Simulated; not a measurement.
# Al₂P (doublet): PBE, BLYP, r2SCAN, PBE0, B3LYP, wB97M-V, B2PLYP, RPA-PBE over vertical spin and charge gaps, cc-pVTZ

Aim: run Al₂P (doublet) with these functionals over vertical spin and charge gaps, and hold them against the top wave-function level at the same points.

Program: an electronic-structure code, Gaussian basis. Level of theory: cc-pVTZ, all electrons in the functionals, frozen cores in the correlation of double hybrids and RPA. These are calculated values, not measurements.

Plan: PBE, BLYP, r2SCAN, PBE0, B3LYP, wB97M-V, B2PLYP, RPA-PBE, at charge 0, doublet; charge 0, quartet; charge 1, singlet; charge 1, triplet (not every functional at every point).

6 further runs of the same task are left out: 3 for a known fault of the program, 3 set aside as unsound or not needed.

### 1 The geometry

The geometry is a PBE0/def2-TZVP stationary point (not a proven minimum).

3 atoms, charge 0, spin multiplicity 2.

Atoms are counted from 1 here; the program's logs count them from 0.

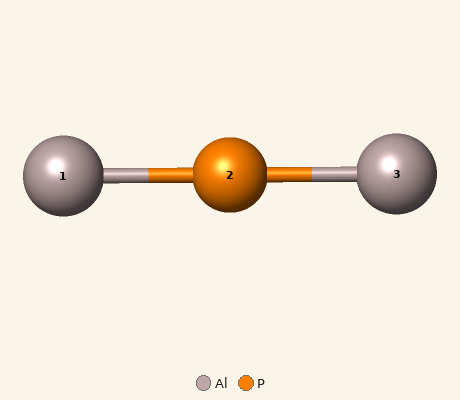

The structure; aluminium light grey, phosphorus orange; atoms are numbered from 1 in the order of the file.

No dispersion term is added; wB97M-V holds VV10 nonlocal correlation. B3LYP takes the VWN-RPA correlation.

The geometry shown and the zero of energy belong to the point charge 0, doublet. The yardstick, UCCSD(T), and other wave-function levels (R restricted, U unrestricted, valence and pair active spaces) come from earlier runs.

### 2 PBE, charge 0, doublet

in.yaml reads:

```yaml
crystal:
  periodic: [false, false, false]
  atoms:
    - {symbol: Al, position_ang: [0.000000, 0.000000, 2.199700]}
    - {symbol: P, position_ang: [0.000000, 0.000000, 0.000000]}
    - {symbol: Al, position_ang: [0.000000, 0.000000, -2.199700]}
basis:
  gaussian: {orbitals: cc-pVTZ}
magnetization: {spin_polarized: true, initial_magnetization: 1}
hamiltonian: {xc: {name: PBE}}
output: {orbitals: {seedname: orbitals}}
```

The run is started by

```console
$ dft run in.yaml --threads 2 --pin off --events-out ev --progress --plain --max-ram 24576MiB --backend cuda --devices 0, --max-vram 18GiB
```

What it wrote (excerpt; [...] marks lines left out):

```text
Functional definition: PBE
  name "PBE"
  cite "Perdew, Burke & Ernzerhof, Phys. Rev. Lett. 77, 3865 (1996) doi:10.1103/PhysRevLett.77.3865"
  parent pbe
[...]
811 factors; their error is unknown
[...]
mean field -22470.48456650 eV, -825.7750767772 hartree, gradient 3.1e-6 eV, S^2 0.757316; 4 other end points of the search recorded, 0 dependent functions left out
reference -22470.48459917 eV, -825.7750779778 hartree; 21, 20 occupied and 81, 82 virtual orbitals, 811 factors
Total energy: -22470.48459917 eV, -825.7750779778 hartree
```

Run time: 13 s. Hardware: 1 × H100 (card shared with other runs) with 2 threads of AMD EPYC 7R13, shared host; peak host memory 0.78 GiB.

From the report: ⟨S²⟩ of the determinant 0.757 (pure doublet: 0.75).

### 3 PBE, charge 0, quartet

in.yaml: that of step 2 with these lines changed.

```diff
@@ -8,3 +8,3 @@
   gaussian: {orbitals: cc-pVTZ}
-magnetization: {spin_polarized: true, initial_magnetization: 1}
+magnetization: {spin_polarized: true, initial_magnetization: 3}
 hamiltonian: {xc: {name: PBE}}
```

Same command.

What it wrote (excerpt; [...] marks lines left out):

```text
Functional definition: PBE
  name "PBE"
  cite "Perdew, Burke & Ernzerhof, Phys. Rev. Lett. 77, 3865 (1996) doi:10.1103/PhysRevLett.77.3865"
  parent pbe
[...]
811 factors; their error is unknown
[...]
mean field -22468.29132854 eV, -825.6944767692 hartree, gradient 1.9e-6 eV, S^2 3.756532; 12 other end points of the search recorded, 0 dependent functions left out
reference -22468.29136158 eV, -825.6944779833 hartree; 22, 19 occupied and 80, 83 virtual orbitals, 811 factors
Total energy: -22468.29136158 eV, -825.6944779833 hartree
```

Run time: 25 s. Hardware: 1 × H100 (card shared with other runs) with 2 threads of AMD EPYC 7R13, shared host; peak host memory 0.77 GiB.

From the report: ⟨S²⟩ of the determinant 3.757 (pure quartet: 3.75).

From charge 0, doublet: +50.6 kcal/mol.

### 4 PBE, charge 1, singlet

in.yaml: that of step 3 with these lines changed.

```diff
@@ -8,3 +8,4 @@
   gaussian: {orbitals: cc-pVTZ}
-magnetization: {spin_polarized: true, initial_magnetization: 3}
+total_charge: 1
+magnetization: {spin_polarized: true, initial_magnetization: 0}
 hamiltonian: {xc: {name: PBE}}
```

The run is started by

```console
$ dft run in.yaml --threads 1 --pin off --events-out ev --progress --plain --max-ram 4096MiB --backend cpu
```

What it wrote (excerpt; [...] marks lines left out):

```text
Functional definition: PBE
  name "PBE"
  cite "Perdew, Burke & Ernzerhof, Phys. Rev. Lett. 77, 3865 (1996) doi:10.1103/PhysRevLett.77.3865"
  parent pbe
[...]
811 factors; their error is unknown
[...]
mean field -22462.84016679 eV, -825.4941502698 hartree, gradient 6.8e-7 eV, S^2 0.421156; 20 other end points of the search recorded, 0 dependent functions left out
reference -22462.84020381 eV, -825.4941516299 hartree; 20, 20 occupied and 82, 82 virtual orbitals, 811 factors
Total energy: -22462.84020381 eV, -825.4941516299 hartree
```

Run time: 28 s. Hardware: 1 thread of AMD EPYC 7R13, shared host; peak memory 0.26 GiB.

From the report: ⟨S²⟩ of the determinant 0.421 (pure singlet: 0.00).

From charge 0, doublet: +176.3 kcal/mol.

### 5 PBE, charge 1, triplet

in.yaml: that of step 4 with these lines changed.

```diff
@@ -9,3 +9,3 @@
 total_charge: 1
-magnetization: {spin_polarized: true, initial_magnetization: 0}
+magnetization: {spin_polarized: true, initial_magnetization: 2}
 hamiltonian: {xc: {name: PBE}}
```

The run is started by

```console
$ dft run in.yaml --threads 2 --pin off --events-out ev --progress --plain --max-ram 24576MiB --backend cuda --devices 0, --max-vram 18GiB
```

What it wrote (excerpt; [...] marks lines left out):

```text
Functional definition: PBE
  name "PBE"
  cite "Perdew, Burke & Ernzerhof, Phys. Rev. Lett. 77, 3865 (1996) doi:10.1103/PhysRevLett.77.3865"
  parent pbe
[...]
811 factors; their error is unknown
[...]
mean field -22462.66878752 eV, -825.4878521975 hartree, gradient 1.9e-5 eV, S^2 2.006618; 10 other end points of the search recorded, 0 dependent functions left out
reference -22462.66882404 eV, -825.4878535396 hartree; 21, 19 occupied and 81, 83 virtual orbitals, 811 factors
Total energy: -22462.66882404 eV, -825.4878535396 hartree
```

It took 8 s on 1 × H100 (card shared with other runs) with 2 threads of AMD EPYC 7R13, shared host; peak host memory 0.77 GiB.

From the report: ⟨S²⟩ of the determinant 2.007 (pure triplet: 2.00).

From charge 0, doublet: +180.2 kcal/mol.

### 6 BLYP, charge 0, doublet

in.yaml: that of step 5 with these lines changed.

```diff
@@ -8,5 +8,3 @@
   gaussian: {orbitals: cc-pVTZ}
-total_charge: 1
-magnetization: {spin_polarized: true, initial_magnetization: 2}
-hamiltonian: {xc: {name: PBE}}
-output: {orbitals: {seedname: orbitals}}
+magnetization: {spin_polarized: true, initial_magnetization: 1}
+hamiltonian: {xc: {name: BLYP}}
```

Launched as before.

What it wrote (excerpt; [...] marks lines left out):

```text
Functional definition: BLYP
  name "BLYP"
  cite "Becke, Phys. Rev. A 38, 3098 (1988) doi:10.1103/PhysRevA.38.3098"
  cite "Lee, Yang & Parr, Phys. Rev. B 37, 785 (1988) doi:10.1103/PhysRevB.37.785"
[...]
811 factors; their error is unknown
[...]
mean field -22482.42470974 eV, -826.2138689481 hartree, gradient 1.1e-5 eV, S^2 0.754857; 4 other end points of the search recorded, 0 dependent functions left out
reference -22482.42497677 eV, -826.2138787614 hartree; 21, 20 occupied and 81, 82 virtual orbitals, 811 factors
Total energy: -22482.42497677 eV, -826.2138787614 hartree
```

It took 9.5 s on 1 × H100 (card shared with other runs) with 2 threads of AMD EPYC 7R13, shared host; peak host memory 0.78 GiB.

From the report: ⟨S²⟩ of the determinant 0.755 (pure doublet: 0.75).

### 7 BLYP, charge 0, quartet

in.yaml: that of step 6 with these lines changed.

```diff
@@ -8,3 +8,3 @@
   gaussian: {orbitals: cc-pVTZ}
-magnetization: {spin_polarized: true, initial_magnetization: 1}
+magnetization: {spin_polarized: true, initial_magnetization: 3}
 hamiltonian: {xc: {name: BLYP}}
```

Launched as before.

What it wrote (excerpt; [...] marks lines left out):

```text
Functional definition: BLYP
  name "BLYP"
  cite "Becke, Phys. Rev. A 38, 3098 (1988) doi:10.1103/PhysRevA.38.3098"
  cite "Lee, Yang & Parr, Phys. Rev. B 37, 785 (1988) doi:10.1103/PhysRevB.37.785"
[...]
811 factors; their error is unknown
[...]
mean field -22480.13026660 eV, -826.1295497182 hartree, gradient 6.5e-6 eV, S^2 3.754753; 13 other end points of the search recorded, 0 dependent functions left out
reference -22480.13052802 eV, -826.1295593249 hartree; 22, 19 occupied and 80, 83 virtual orbitals, 811 factors
Total energy: -22480.13052802 eV, -826.1295593249 hartree
```

Run time: 14 s. Hardware: 1 × H100 (card shared with other runs) with 2 threads of AMD EPYC 7R13, shared host; peak host memory 0.77 GiB.

From the report: ⟨S²⟩ of the determinant 3.755 (pure quartet: 3.75).

From charge 0, doublet: +52.9 kcal/mol.

### 8 r2SCAN, charge 0, doublet

in.yaml: that of step 7 with these lines changed.

```diff
@@ -8,3 +8,3 @@
   gaussian: {orbitals: cc-pVTZ}
-magnetization: {spin_polarized: true, initial_magnetization: 3}
-hamiltonian: {xc: {name: BLYP}}
+magnetization: {spin_polarized: true, initial_magnetization: 1}
+hamiltonian: {xc: {name: r2SCAN}}
```

Launched as before.

What it wrote (excerpt; [...] marks lines left out):

```text
Functional definition: r2SCAN
  name "r2SCAN"
  cite "Furness, Kaplan, Ning, Perdew & Sun, J. Phys. Chem. Lett. 11, 8208 (2020) doi:10.1021/acs.jpclett.0c02405"
  cite "Furness, Kaplan, Ning, Perdew & Sun, J. Phys. Chem. Lett. 11, 9248 (2020) doi:10.1021/acs.jpclett.0c03077"
  parent r2scan
[...]
811 factors; their error is unknown
[...]
mean field -22479.73120191 eV, -826.1148843609 hartree, gradient 1.8e-5 eV, S^2 0.766446; 4 other end points of the search recorded, 0 dependent functions left out
reference -22479.73121783 eV, -826.1148849460 hartree; 21, 20 occupied and 81, 82 virtual orbitals, 811 factors
Total energy: -22479.73121783 eV, -826.1148849460 hartree
```

It took 15 s on 1 × H100 (card shared with other runs) with 2 threads of AMD EPYC 7R13, shared host; peak host memory 0.82 GiB.

From the report: ⟨S²⟩ of the determinant 0.766 (pure doublet: 0.75).

### 9 r2SCAN, charge 0, quartet

in.yaml: that of step 8 with these lines changed.

```diff
@@ -8,3 +8,3 @@
   gaussian: {orbitals: cc-pVTZ}
-magnetization: {spin_polarized: true, initial_magnetization: 1}
+magnetization: {spin_polarized: true, initial_magnetization: 3}
 hamiltonian: {xc: {name: r2SCAN}}
```

The command is unchanged.

What it wrote (excerpt; [...] marks lines left out):

```text
Functional definition: r2SCAN
  name "r2SCAN"
  cite "Furness, Kaplan, Ning, Perdew & Sun, J. Phys. Chem. Lett. 11, 8208 (2020) doi:10.1021/acs.jpclett.0c02405"
  cite "Furness, Kaplan, Ning, Perdew & Sun, J. Phys. Chem. Lett. 11, 9248 (2020) doi:10.1021/acs.jpclett.0c03077"
  parent r2scan
[...]
811 factors; their error is unknown
[...]
mean field -22477.61724076 eV, -826.0371977216 hartree, gradient 2.9e-6 eV, S^2 3.765393; 11 other end points of the search recorded, 0 dependent functions left out
reference -22477.61725660 eV, -826.0371983038 hartree; 22, 19 occupied and 80, 83 virtual orbitals, 811 factors
Total energy: -22477.61725660 eV, -826.0371983038 hartree
```

It took 25 s on 1 × H100 (card shared with other runs) with 2 threads of AMD EPYC 7R13, shared host; peak host memory 0.81 GiB.

From the report: ⟨S²⟩ of the determinant 3.765 (pure quartet: 3.75).

From charge 0, doublet: +48.7 kcal/mol.

### 10 r2SCAN, charge 1, singlet

in.yaml: that of step 9 with these lines changed.

```diff
@@ -8,3 +8,4 @@
   gaussian: {orbitals: cc-pVTZ}
-magnetization: {spin_polarized: true, initial_magnetization: 3}
+total_charge: 1
+magnetization: {spin_polarized: true, initial_magnetization: 0}
 hamiltonian: {xc: {name: r2SCAN}}
```

The run is started by

```console
$ dft run in.yaml --threads 1 --pin off --events-out ev --progress --plain --max-ram 4096MiB --backend cpu
```

What it wrote (excerpt; [...] marks lines left out):

```text
Functional definition: r2SCAN
  name "r2SCAN"
  cite "Furness, Kaplan, Ning, Perdew & Sun, J. Phys. Chem. Lett. 11, 8208 (2020) doi:10.1021/acs.jpclett.0c02405"
  cite "Furness, Kaplan, Ning, Perdew & Sun, J. Phys. Chem. Lett. 11, 9248 (2020) doi:10.1021/acs.jpclett.0c03077"
  parent r2scan
[...]
811 factors; their error is unknown
[...]
mean field -22471.98176462 eV, -825.8300977934 hartree, gradient 9.4e-6 eV, S^2 0.594319; 20 other end points of the search recorded, 0 dependent functions left out
reference -22471.98178342 eV, -825.8300984842 hartree; 20, 20 occupied and 82, 82 virtual orbitals, 811 factors
Total energy: -22471.98178342 eV, -825.8300984842 hartree
```

Wall time 2.7 min (1 thread of AMD EPYC 7R13, shared host); peak memory 0.3 GiB.

From the report: ⟨S²⟩ of the determinant 0.594 (pure singlet: 0.00). The determinant is far from a pure spin state, so its energy mixes those of several spin states (harmless only where they are near-degenerate, as at dissociation).

From charge 0, doublet: +178.7 kcal/mol.

### 11 r2SCAN, charge 1, triplet

in.yaml: that of step 10 with these lines changed.

```diff
@@ -9,3 +9,3 @@
 total_charge: 1
-magnetization: {spin_polarized: true, initial_magnetization: 0}
+magnetization: {spin_polarized: true, initial_magnetization: 2}
 hamiltonian: {xc: {name: r2SCAN}}
```

The run is started by

```console
$ dft run in.yaml --threads 2 --pin off --events-out ev --progress --plain --max-ram 24576MiB --backend cuda --devices 0, --max-vram 18GiB
```

What it wrote (excerpt; [...] marks lines left out):

```text
Functional definition: r2SCAN
  name "r2SCAN"
  cite "Furness, Kaplan, Ning, Perdew & Sun, J. Phys. Chem. Lett. 11, 8208 (2020) doi:10.1021/acs.jpclett.0c02405"
  cite "Furness, Kaplan, Ning, Perdew & Sun, J. Phys. Chem. Lett. 11, 9248 (2020) doi:10.1021/acs.jpclett.0c03077"
  parent r2scan
[...]
811 factors; their error is unknown
[...]
mean field -22471.89902289 eV, -825.8270570909 hartree, gradient 1.1e-6 eV, S^2 2.016710; 11 other end points of the search recorded, 0 dependent functions left out
reference -22471.89903989 eV, -825.8270577156 hartree; 21, 19 occupied and 81, 83 virtual orbitals, 811 factors
Total energy: -22471.89903989 eV, -825.8270577156 hartree
```

Wall time 15 s (1 × H100 (card shared with other runs) with 2 threads of AMD EPYC 7R13, shared host); peak host memory 0.81 GiB.

From the report: ⟨S²⟩ of the determinant 2.017 (pure triplet: 2.00).

From charge 0, doublet: +180.6 kcal/mol.

### 12 PBE0, charge 0, doublet

in.yaml: that of step 11 with these lines changed.

```diff
@@ -8,4 +8,4 @@
   gaussian: {orbitals: cc-pVTZ}
-total_charge: 1
-magnetization: {spin_polarized: true, initial_magnetization: 2}
-hamiltonian: {xc: {name: r2SCAN}}
+magnetization: {spin_polarized: true, initial_magnetization: 1}
+hamiltonian: {xc: {name: PBE0}}
+output: {orbitals: {seedname: orbitals}}
```

The command is unchanged.

What it wrote (excerpt; [...] marks lines left out):

```text
Functional definition: PBE0
  name "PBE0"
  cite "Adamo & Barone, J. Chem. Phys. 110, 6158 (1999) doi:10.1063/1.478522"
  cite "Perdew, Burke & Ernzerhof, Phys. Rev. Lett. 77, 3865 (1996) doi:10.1103/PhysRevLett.77.3865"
  parent pbe
[...]
854 factors; their error is unknown
[...]
mean field -22472.20797782 eV, -825.8384109751 hartree, gradient 1.3e-5 eV, S^2 0.766108; 2 other end points of the search recorded, 0 dependent functions left out
reference -22472.20800248 eV, -825.8384118816 hartree; 21, 20 occupied and 81, 82 virtual orbitals, 854 factors
Total energy: -22472.20800248 eV, -825.8384118816 hartree
```

Wall time 14 s (1 × H100 (card shared with other runs) with 2 threads of AMD EPYC 7R13, shared host); peak host memory 0.79 GiB.

From the report: ⟨S²⟩ of the determinant 0.766 (pure doublet: 0.75).

### 13 PBE0, charge 0, quartet

in.yaml: that of step 12 with these lines changed.

```diff
@@ -8,3 +8,3 @@
   gaussian: {orbitals: cc-pVTZ}
-magnetization: {spin_polarized: true, initial_magnetization: 1}
+magnetization: {spin_polarized: true, initial_magnetization: 3}
 hamiltonian: {xc: {name: PBE0}}
```

Launched as before.

What it wrote (excerpt; [...] marks lines left out):

```text
Functional definition: PBE0
  name "PBE0"
  cite "Adamo & Barone, J. Chem. Phys. 110, 6158 (1999) doi:10.1063/1.478522"
  cite "Perdew, Burke & Ernzerhof, Phys. Rev. Lett. 77, 3865 (1996) doi:10.1103/PhysRevLett.77.3865"
  parent pbe
[...]
854 factors; their error is unknown
[...]
mean field -22470.03736302 eV, -825.7586423526 hartree, gradient 3.3e-6 eV, S^2 3.761022; 10 other end points of the search recorded, 0 dependent functions left out
reference -22470.03738793 eV, -825.7586432680 hartree; 22, 19 occupied and 80, 83 virtual orbitals, 854 factors
Total energy: -22470.03738793 eV, -825.7586432680 hartree
```

Run time: 18 s. Hardware: 1 × H100 (card shared with other runs) with 2 threads of AMD EPYC 7R13, shared host; peak host memory 0.79 GiB.

From the report: ⟨S²⟩ of the determinant 3.761 (pure quartet: 3.75).

From charge 0, doublet: +50.1 kcal/mol.

Orbitals, density, ELF and potential are computed afterwards from the orbital file.

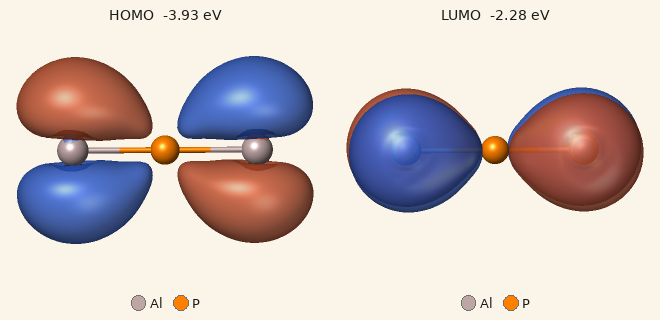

PBE0/cc-pVTZ orbitals (alpha spin) near the gap, drawn at the value that encloses 70 % of each; the two colours are the two signs.

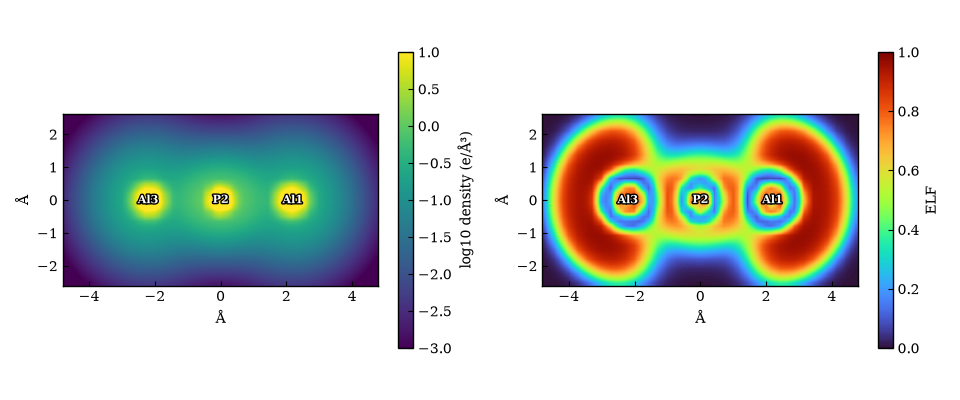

Density (left) and ELF (right) in a plane through or near 3 of the atoms.

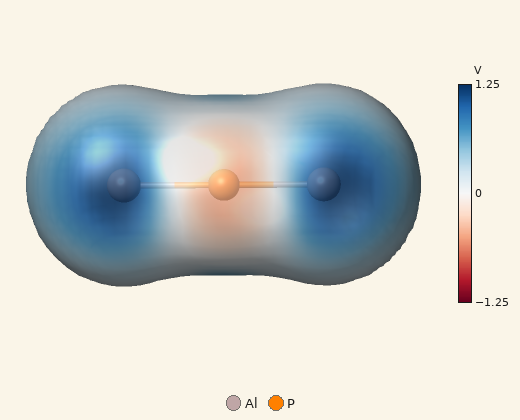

The potential that a unit positive charge feels on the 0.002 e/bohr³ surface, from -0.45 V near P2 to 1.25 V near Al3.

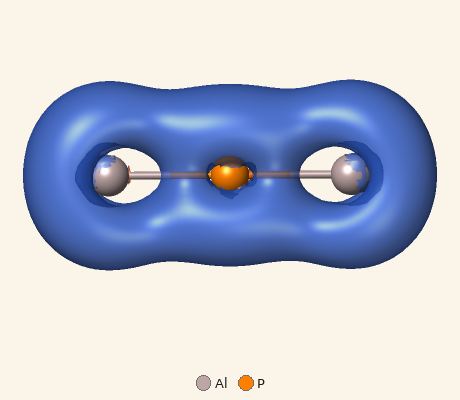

Spin density at ±0.03 e/Å³ (alpha excess blue, beta excess red).

### 14 PBE0, charge 1, singlet

in.yaml: that of step 13 with these lines changed.

```diff
@@ -8,3 +8,4 @@
   gaussian: {orbitals: cc-pVTZ}
-magnetization: {spin_polarized: true, initial_magnetization: 3}
+total_charge: 1
+magnetization: {spin_polarized: true, initial_magnetization: 0}
 hamiltonian: {xc: {name: PBE0}}
```

The run is started by

```console
$ dft run in.yaml --threads 1 --pin off --events-out ev --progress --plain --max-ram 4096MiB --backend cpu
```

What it wrote (excerpt; [...] marks lines left out):

```text
Functional definition: PBE0
  name "PBE0"
  cite "Adamo & Barone, J. Chem. Phys. 110, 6158 (1999) doi:10.1063/1.478522"
  cite "Perdew, Burke & Ernzerhof, Phys. Rev. Lett. 77, 3865 (1996) doi:10.1103/PhysRevLett.77.3865"
  parent pbe
[...]
854 factors; their error is unknown
[...]
mean field -22464.45292237 eV, -825.5534179442 hartree, gradient 5.5e-6 eV, S^2 1.032682; 11 other end points of the search recorded, 0 dependent functions left out
reference -22464.45294984 eV, -825.5534189534 hartree; 20, 20 occupied and 82, 82 virtual orbitals, 854 factors
Total energy: -22464.45294984 eV, -825.5534189534 hartree
```

Wall time 36 s (1 thread of AMD EPYC 7R13, shared host); peak memory 0.37 GiB.

From the report: ⟨S²⟩ of the determinant 1.033 (pure singlet: 0.00). The determinant is far from a pure spin state, so its energy mixes those of several spin states (harmless only where they are near-degenerate, as at dissociation).

From charge 0, doublet: +178.8 kcal/mol.

Orbitals, density, ELF and potential are computed afterwards from the orbital file.

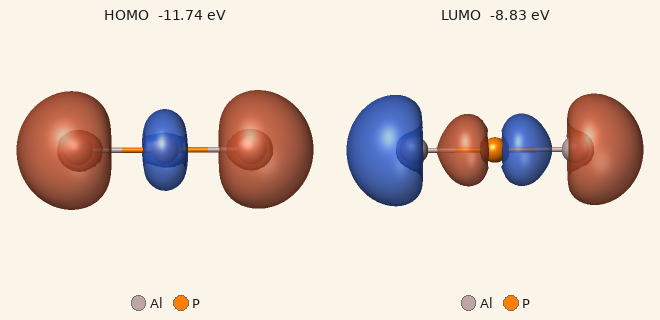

Frontier orbitals at PBE0/cc-pVTZ (alpha spin); each surface holds 70 % of the orbital's density, blue and red mark the sign.

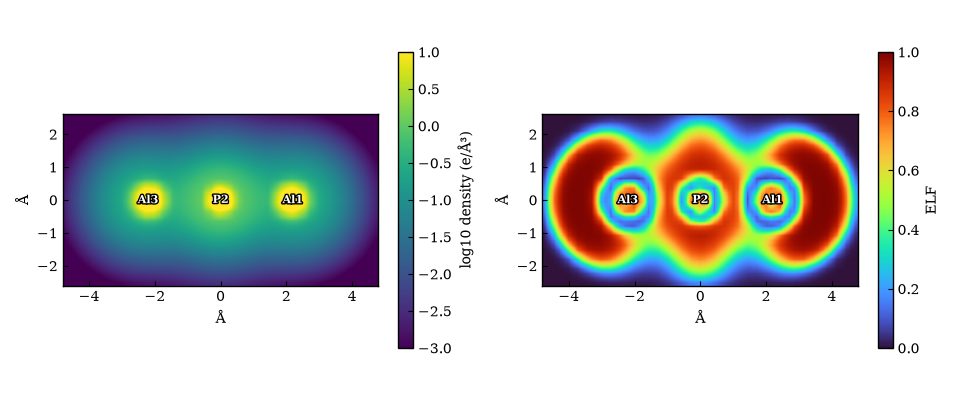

Density (left) and ELF (right) in a plane through or near 3 of the atoms.

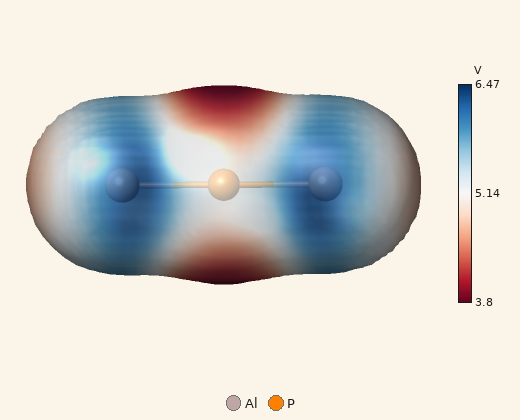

Electrostatic potential on the surface of density 0.002 e/bohr³; red is low, blue high. It runs from 3.80 V near P2 to 6.47 V near Al3.

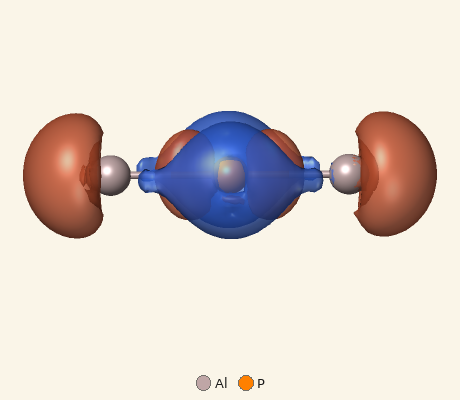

Spin density at ±0.03 e/Å³ (alpha excess blue, beta excess red).

### 15 PBE0, charge 1, triplet

in.yaml: that of step 14 with these lines changed.

```diff
@@ -9,3 +9,3 @@
 total_charge: 1
-magnetization: {spin_polarized: true, initial_magnetization: 0}
+magnetization: {spin_polarized: true, initial_magnetization: 2}
 hamiltonian: {xc: {name: PBE0}}
```

The run is started by

```console
$ dft run in.yaml --threads 2 --pin off --events-out ev --progress --plain --max-ram 24576MiB --backend cuda --devices 0, --max-vram 18GiB
```

What it wrote (excerpt; [...] marks lines left out):

```text
Functional definition: PBE0
  name "PBE0"
  cite "Adamo & Barone, J. Chem. Phys. 110, 6158 (1999) doi:10.1063/1.478522"
  cite "Perdew, Burke & Ernzerhof, Phys. Rev. Lett. 77, 3865 (1996) doi:10.1103/PhysRevLett.77.3865"
  parent pbe
[...]
854 factors; their error is unknown
[...]
mean field -22464.49571091 eV, -825.5549903939 hartree, gradient 8.6e-6 eV, S^2 2.014553; 8 other end points of the search recorded, 0 dependent functions left out
reference -22464.49573831 eV, -825.5549914007 hartree; 21, 19 occupied and 81, 83 virtual orbitals, 854 factors
Total energy: -22464.49573831 eV, -825.5549914007 hartree
```

Wall time 11 s (1 × H100 (card shared with other runs) with 2 threads of AMD EPYC 7R13, shared host); peak host memory 0.81 GiB.

From the report: ⟨S²⟩ of the determinant 2.015 (pure triplet: 2.00).

From charge 0, doublet: +177.8 kcal/mol.

(Part 1 of 3 ends here.)
